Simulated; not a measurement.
## A series of single points on Cu

System: Cu (1 atom in the cell).
Method: Kohn-Sham DFT of a periodic cell, PBEsol, all-electron LAPW, scalar-relativistic, no spin polarisation.

The 5 runs differ only in the geometry, by a strain of the cell at fixed fractional positions. Against run 3, the strain is εzz = η. The structure derives from an entry of the Crystallography Open Database.

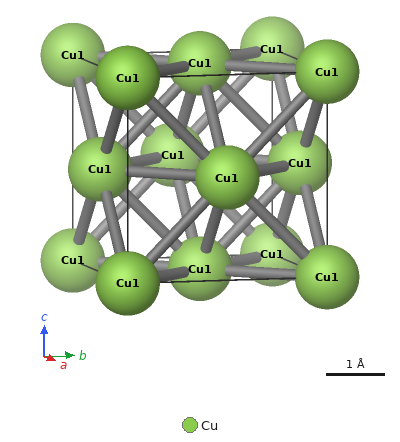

Figure 1. The structure of run 3 (ball-and-stick view of the cell 4 times as large as that of the calculation, set on its symmetry axes, seen slightly off an axis; atoms are numbered from 1 in the order of the input).

## Input of run 3
```yaml
crystal:
  lattice:
    - [0.0, 1.8075, 1.8075]
    - [1.8075, 0.0, 1.8075]
    - [1.8075, 1.8075, 0.0]
  atoms:
    - { symbol: Cu, position: [0.0, 0.0, 0.0] }
kpoints:
  mp_grid: { grid: [13, 13, 13] }
scf:
  occupations: { method: fermi_dirac, width: 0.05 }
hamiltonian:
  xc: pbesol
  pseudopotentials: { kind: all_electron, lapw: { basis_error: 0.001 } }
output:
  forces: true
  stress: true
  eigenvalues: true
```

Command:
```bash
dft run input.yaml --threads 1 --pin off --max-ram 3072MiB --backend cpu --events-out ev --progress --plain --runs-dir out
```

Lattice vectors (Å) and fractional positions of run 3:
```
   0.000000    1.807500    1.807500
   1.807500    0.000000    1.807500
   1.807500    1.807500    0.000000
Cu  0.000000  0.000000  0.000000
```

Run 2 differs from it as follows:
```diff
-    - [0.0, 1.8075, 1.8075]
-    - [1.8075, 0.0, 1.8075]
+    - [0.0, 1.8075, 1.77135]
+    - [1.8075, 0.0, 1.77135]
```

## Results, with one run withheld

| run | strain parameter η (%) | free energy per atom, from the lowest run given (meV) | pressure (GPa) |
| --- | --- | --- | --- |
| 1 | −4.0000 | 0.00 | −0.39 |
| 2 | −2.0000 | ? | ? |
| 3 | 0.0000 | 8.46 | −6.59 |
| 4 | 2.0000 | 20.55 | −9.11 |
| 5 | 4.0000 | 37.15 | −11.33 |

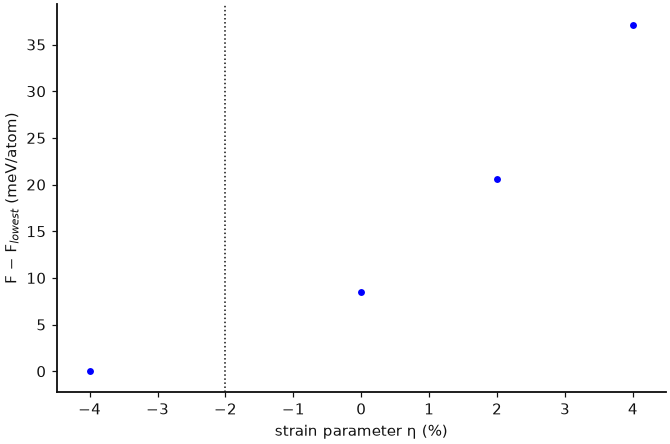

Figure 2. Free energy per atom of the runs given; the dotted line marks run 2.

What should run 2 give?

A quadratic polynomial in the coordinate, fitted to the 4 runs given, misses them by at most 0.16 meV per atom. With x = η − 0.5000, it reads F = 11.063 + 5.2797 x + 0.62597 x² (meV per atom). At run 2 it gives 1.78 meV per atom, and the run itself gives 1.32. The fit has its minimum at η = −3.7172 %.

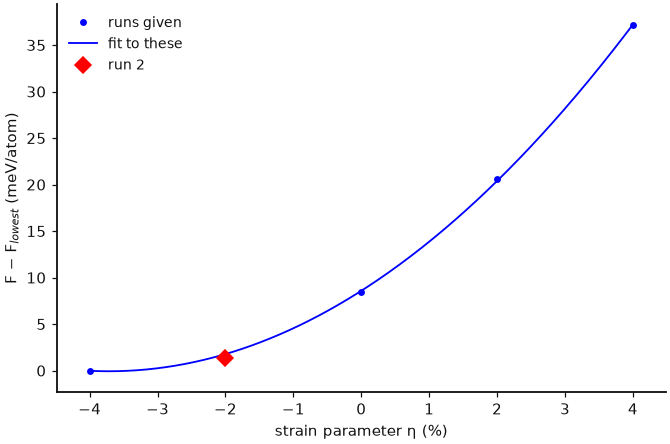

Figure 3. The fit and the withheld run.

## Output, shortened to warnings, some set-up lines, iterations and results (run 2)
```
Basis set: ecut = 301.6209899702732 eV, 137 PW (Γ), exchange–correlation at level 2
Symmetry: 16 space group operations
k-points: 196 of 2197
Initial density: superposition of atomic densities (chi_scale 0.1, normalization cell)
[...]
SCF iter   1: F=—  HF=-44998.889478 eV  |F-HF|=—  |Δ(HF+E_count)|=         —  Δρ=4.91e-2  dr2=1.30e-1  ethr=6.83e-4  ⟨swp⟩=2.6  Hψ=19547  notcnv=0
SCF iter   2: F=—  HF=-44999.768454 eV  |F-HF|=—  |Δ(HF+E_count)|=   8.79e-1  Δρ=3.02e-2  dr2=5.09e-2  ethr=6.83e-4  ⟨swp⟩=3.0  Hψ=9338  notcnv=0
SCF iter   3: F=—  HF=-44997.996065 eV  |F-HF|=—  |Δ(HF+E_count)|=    1.77e0  Δρ=2.40e-3  dr2=3.85e-4  ethr=2.03e-6  ⟨swp⟩=2.3  Hψ=13986  notcnv=0
SCF iter   4: F=—  HF=-44997.904844 eV  |F-HF|=—  |Δ(HF+E_count)|=   9.12e-2  Δρ=4.91e-3  dr2=1.25e-3  ethr=2.03e-6  ⟨swp⟩=3.0  Hψ=9026  notcnv=0
SCF iter   5: F=—  HF=-44997.897663 eV  |F-HF|=—  |Δ(HF+E_count)|=   7.18e-3  Δρ=8.13e-4  dr2=3.23e-5  ethr=2.03e-6  ⟨swp⟩=2.2  Hψ=7461  notcnv=0
SCF iter   6: F=—  HF=-44997.897501 eV  |F-HF|=—  |Δ(HF+E_count)|=   1.62e-4  Δρ=1.68e-5  dr2=2.34e-8  ethr=1.70e-7  ⟨swp⟩=2.0  Hψ=7373  notcnv=0
SCF iter   7: F=-44997.897501 eV  HF=-44997.897501 eV  |F-HF|=3.77e-8  |Δ(HF+E_count)|=  2.33e-10  Δρ=4.47e-6  dr2=1.27e-9  ethr=1.23e-10  ⟨swp⟩=3.0  Hψ=8116  notcnv=0
SCF 1 converged in 7 iterations: F = -44997.897501 eV  dr2 = 1.27e-9
SCF converged after 7 iterations
Free energy (F): -44997.897501 eV
Harris-Foulkes:  -44997.897501 eV  (|F-HF|=3.77e-8)
Internal energy: -44997.894949 eV  (E = F + TS)
E sigma→0 (E₀):  -44997.896225 eV
Entropy (-TS):   -0.002552 eV (-2.552 meV/atom)
Fermi energy:    17.015074 eV
--- Per-component energies (eV) ---
  E_band       = -357.122594
  E_kinetic    = 45765.570604
  E_xc         = -1803.421182
  E_electrostatic = -88960.044371  (all electrons and nuclei)
  E_smearing   = -0.002552  (= −TS)
  E_closure    = 0.000000  (closes the sum)
  E_atoms      = -44993.559851  (free atoms, spherical and without spin; not in F)
  Σ components = -44997.897501   (vs F -44997.897501, Δ=0.00e0)
  Basis errors (estimates in eV, not in F): energy 2.1e-4 per atom: plane waves 2.0e-4 (1.0e-4 summed), levels above the bands 9.6e-177, relativity 2.9e-9, radial functions 1.0e-5, core shells 1.8e-11; eigenvalues (radial functions only) 3.2e-6; not estimated: angular momenta, meshes, grids; target …
--- Forces (eV/Å), atoms counted from 1 ---
  atom   1  Cu     0.00000000     0.00000000    -0.00000000
  max |Σ_I F_I| component: 3.70e-32 eV/Å
--- Stress (GPa, compression-positive) ---
       -4.079562       0.000000       0.000000
        0.000000      -4.079562       0.000000
        0.000000       0.000000      -2.926622
  P = ⅓ Tr σ = -3.6952 GPa (-36.952 kbar)
```

Cost: 5 timed runs behind this (PBEsol single point) needed 5.8 to 12 s of wall time each (median 12 s), on one thread of Arm Neoverse V2. The hosts were shared, and the program was a development build.
